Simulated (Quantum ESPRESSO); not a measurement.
# WN₂ seen along its three axes

WN₂ (space group P6̄m2, No. 187), a = 2.879 Å and c = 3.873 Å. This is the relaxed structure, by LDA in Quantum ESPRESSO.

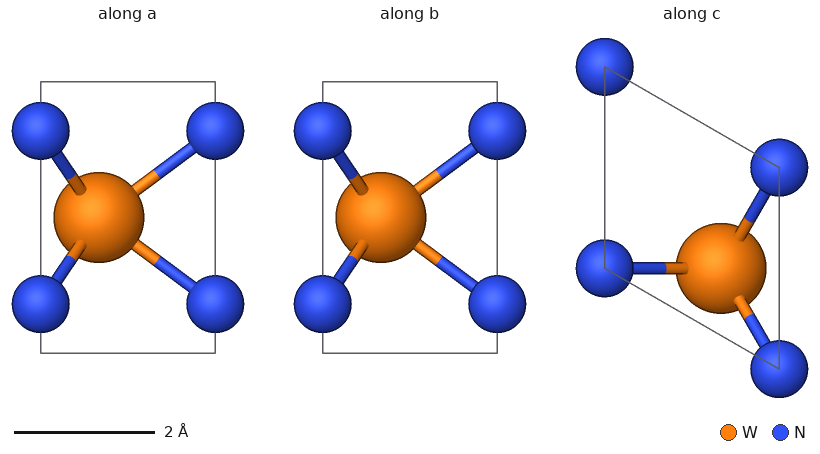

Down c the outline of the cell is a rhombus with angles of 60° and 120°, 2.88 Å on a side. The other two views show the cell's height c = 3.87 Å.

Atoms that lie behind one another merge in such a view: the 9 balls drawn show at 5 places down a, 5 places down b and 5 places down c.

The run says nothing on whether this crystal structure is the stable one.

The run (Quantum ESPRESSO's pw.x, cell relaxation, LDA, WN2, 3 atoms, k-mesh 9×9×6, cutoff 45 Ry) took 28 s on 4 MPI ranks of Intel Xeon Platinum 8488C (Sapphire Rapids), shared host.

[This study's Quantum ESPRESSO runs used version 7.5.]
